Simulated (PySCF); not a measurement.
**CS (carbon monosulfide): PBE/cc-pVTZ**

What is the vertical ionisation energy of CS (carbon monosulfide) at PBE/cc-pVTZ? 

The results are computed with PySCF 2.14.0.

5 further runs of the same task are left out: 5 set aside as unsound or not needed.

**What was measured.**

From NIST CCCBDB, for the gas: dipole moment 1.98 D.

The runs below are set against these values where they give the same quantity.

### Step 1. The structure to begin with

CS: 2 atoms, total charge 0, spin state singlet. SMILES: `[C-]#[S+]`. The bond length is the measured one.

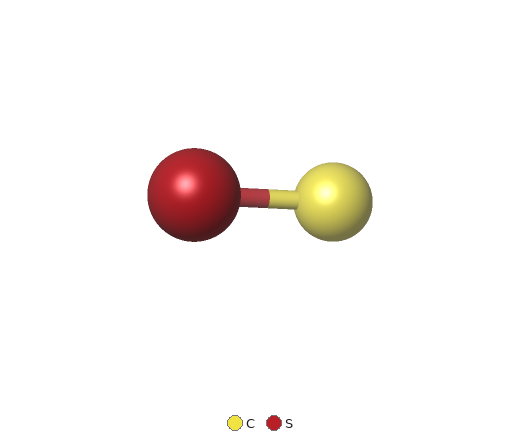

The structure, seen from a chosen angle (carbon yellow, sulfur red).

### Step 2. A single-point energy at PBE/cc-pVTZ

Input file input.py:

```python
from pyscf import gto, dft

system = gto.M(
    atom='''
C      0.000000     0.000000     0.000000
S      0.000000     0.000000     2.900618
''',
    max_memory=1860,
    unit='bohr',
    spin=0,
    verbose=4,
    charge=0,
    basis='cc-pvtz',
)

mf = dft.RKS(system, xc='pbe')
mf.conv_tol = 1e-10
mf.grids.level = 5
mf.kernel()
if not mf.converged:
    mf = mf.newton().run(mf.mo_coeff, mf.mo_occ)

energy = mf.e_tot
print('E(%s) = %.9f' % ('PBE', energy))
```

Run with:

```bash
$ OMP_NUM_THREADS=1 python input.py
```

Standard output:

```text
PySCF version 2.14.0

[INPUT] num. atoms = 2
[INPUT] num. electrons = 22
[INPUT] charge = 0
[INPUT] spin (= nelec alpha-beta = 2S) = 0
[INPUT] symmetry False subgroup None
[INPUT] Mole.unit = bohr
[INPUT] Symbol           X                Y                Z      unit          X                Y                Z       unit  Magmom
[INPUT]  1 C      0.000000000000   0.000000000000   0.000000000000 AA    0.000000000000   0.000000000000   0.000000000000 Bohr   0.0
[INPUT]  2 S      0.000000000000   0.000000000000   1.534940943184 AA    0.000000000000   0.000000000000   2.900618000000 Bohr   0.0

nuclear repulsion = 33.0963953198939
number of shells = 18
number of NR pGTOs = 101
number of NR cGTOs = 64
basis = cc-pvtz
ecp = {}

******** <class 'pyscf.dft.rks.RKS'> ********
method = RKS
initial guess = minao
damping factor = 0
level_shift factor = 0
DIIS = <class 'pyscf.scf.diis.CDIIS'>
diis_start_cycle = 1
diis_space = 8
diis_damp = 0
SCF conv_tol = 1e-10
SCF conv_tol_grad = None
SCF max_cycles = 50
direct_scf = True
direct_scf_tol = 1e-13
XC library pyscf.dft.libxc version 7.0.0
    S. Lehtola, C. Steigemann, M. J.T. Oliveira, and M. A.L. Marques.,  SoftwareX 7, 1–5 (2018)
XC functionals = pbe
    J. P. Perdew, K. Burke, and M. Ernzerhof.,  Phys. Rev. Lett. 77, 3865 (1996)
    J. P. Perdew, K. Burke, and M. Ernzerhof.,  Phys. Rev. Lett. 78, 1396 (1997)
    J. P. Perdew, K. Burke, and M. Ernzerhof.,  Phys. Rev. Lett. 77, 3865 (1996)
    J. P. Perdew, K. Burke, and M. Ernzerhof.,  Phys. Rev. Lett. 78, 1396 (1997)
radial grids:
    Treutler-Ahlrichs [JCP 102, 346 (1995); DOI:10.1063/1.469408] (M4) radial grids

becke partition: Becke, JCP 88, 2547 (1988); DOI:10.1063/1.454033
pruning grids: <function nwchem_prune>
grids dens level: 5
symmetrized grids: False
atomic radii adjust function: <function treutler_atomic_radii_adjust>
small_rho_cutoff = 0
Set gradient conv threshold to 1e-05
Initial guess from minao.
tot grids = 86032
init E= -436.15090689052
  HOMO = -0.297895055281639  LUMO = -0.127394192180877  gap/eV = 4.63956
cycle= 1 E= -436.008683207336  delta_E= 0.142  |g|= 0.216  |ddm|= 1.41
  HOMO = -0.220979016502732  LUMO = -0.0914711779294395  gap/eV = 3.52409
cycle= 2 E= -435.897269559361  delta_E= 0.111  |g|= 0.616  |ddm|= 0.603
  HOMO = -0.266631050470907  LUMO = -0.11858722688108  gap/eV = 4.02848
cycle= 3 E= -436.018912774185  delta_E= -0.122  |g|= 0.114  |ddm|= 0.475
  HOMO = -0.268841967928783  LUMO = -0.122145302163554  gap/eV = 3.99182
cycle= 4 E= -436.022323857206  delta_E= -0.00341  |g|= 0.0185  |ddm|= 0.0669
  HOMO = -0.268008903081426  LUMO = -0.120437944645765  gap/eV = 4.01561
cycle= 5 E= -436.022416675756  delta_E= -9.28e-05  |g|= 0.00468  |ddm|= 0.0135
  HOMO = -0.267867624202881  LUMO = -0.120572892841938  gap/eV = 4.00809
cycle= 6 E= -436.022423041111  delta_E= -6.37e-06  |g|= 0.000258  |ddm|= 0.00317
  HOMO = -0.267822257244621  LUMO = -0.120526477300641  gap/eV = 4.00812
cycle= 7 E= -436.022423058677  delta_E= -1.76e-08  |g|= 3.76e-05  |ddm|= 0.000233
  HOMO = -0.267833625018142  LUMO = -0.120534260900532  gap/eV = 4.00822
cycle= 8 E= -436.022423058982  delta_E= -3.05e-10  |g|= 1.15e-05  |ddm|= 5.14e-05
  HOMO = -0.267832141379453  LUMO = -0.120533477589106  gap/eV = 4.00820
cycle= 9 E= -436.022423059021  delta_E= -3.9e-11  |g|= 5.28e-07  |ddm|= 9.62e-06
  HOMO = -0.26783226202279  LUMO = -0.120533498523778  gap/eV = 4.00820
Extra cycle  E= -436.022423059019  delta_E= 1.36e-12  |g|= 2.07e-06  |ddm|= 1.73e-06
converged SCF energy = -436.022423059019
E(PBE) = -436.022423059
```

Wall time 3.9 s (1 thread of Arm Neoverse V1, shared host); peak memory 0.3 GiB.

### Step 3. The doublet cation at the same level

Input file input.xyz:

```xyz
2

C      0.000000     0.000000     0.000000
S      0.000000     0.000000     1.534941
```

Input file input.py:

```python
from pyscf import gto, dft

mol = gto.Mole()
mol.atom = 'input.xyz'
mol.spin = 1
mol.verbose = 4
mol.basis = 'cc-pvtz'
mol.charge = 1
mol.max_memory = 1860
mol.build()

mf = dft.UKS(mol, xc='pbe')
mf.grids.level = 5
mf.conv_tol = 1e-10
mf.kernel()
if not mf.converged:
    mf = mf.newton().run(mf.mo_coeff, mf.mo_occ)

energy = mf.e_tot
print('Final energy', energy)
```

Run with:

```bash
$ OMP_NUM_THREADS=1 python input.py
```

Standard output:

```text
PySCF version 2.14.0

[INPUT] num. atoms = 2
[INPUT] num. electrons = 21
[INPUT] charge = 1
[INPUT] spin (= nelec alpha-beta = 2S) = 1
[INPUT] symmetry False subgroup None
[INPUT] Mole.unit = angstrom
[INPUT] Symbol           X                Y                Z      unit          X                Y                Z       unit  Magmom
[INPUT]  1 C      0.000000000000   0.000000000000   0.000000000000 AA    0.000000000000   0.000000000000   0.000000000000 Bohr   0.0
[INPUT]  2 S      0.000000000000   0.000000000000   1.534941000000 AA    0.000000000000   0.000000000000   2.900618107366 Bohr   0.0

nuclear repulsion = 33.0963940948349
number of shells = 18
number of NR pGTOs = 101
number of NR cGTOs = 64
basis = cc-pvtz
ecp = {}

[... 37 lines left out ...]
WARN: HOMO -0.297895051693859 >= LUMO -0.297895051693856
[... 46 lines left out ...]
converged SCF energy = -435.608168780714  <S^2> = 0.78313624  2S+1 = 2.0328662
Final energy -435.60816878071415
```

Run time: 6.9 s. Hardware: 1 thread of Arm Neoverse V1, shared host; peak memory 0.31 GiB.

### Step 4. What came out

At PBE/cc-pVTZ:

```
                                          quantity          value
                          singlet CS: total energy  -436.02242 Eh
                         singlet CS: dipole moment         1.92 D
                           singlet CS: HOMO energy       -7.29 eV
                           singlet CS: LUMO energy       -3.28 eV
                         singlet CS: HOMO–LUMO gap        4.01 eV
                      doublet cation: total energy  -435.60817 Eh
doublet cation: HOMO energy (highest over α and β)      -17.02 eV
 doublet cation: LUMO energy (lowest over α and β)      -14.93 eV
                              doublet cation: ⟨S²⟩          0.783
vertical ionisation energy (to the doublet cation)      11.272 eV
```

What this shows: Removing an electron at fixed nuclei costs 11.27 eV (1088 kJ/mol). The negative HOMO energy of the first species, 7.29 eV, lies 3.98 eV below that difference. At PBE/cc-pVTZ: The measured dipole moment is 1.98 D (NIST CCCBDB); the computed value is 0.06 D (3 %) too low.
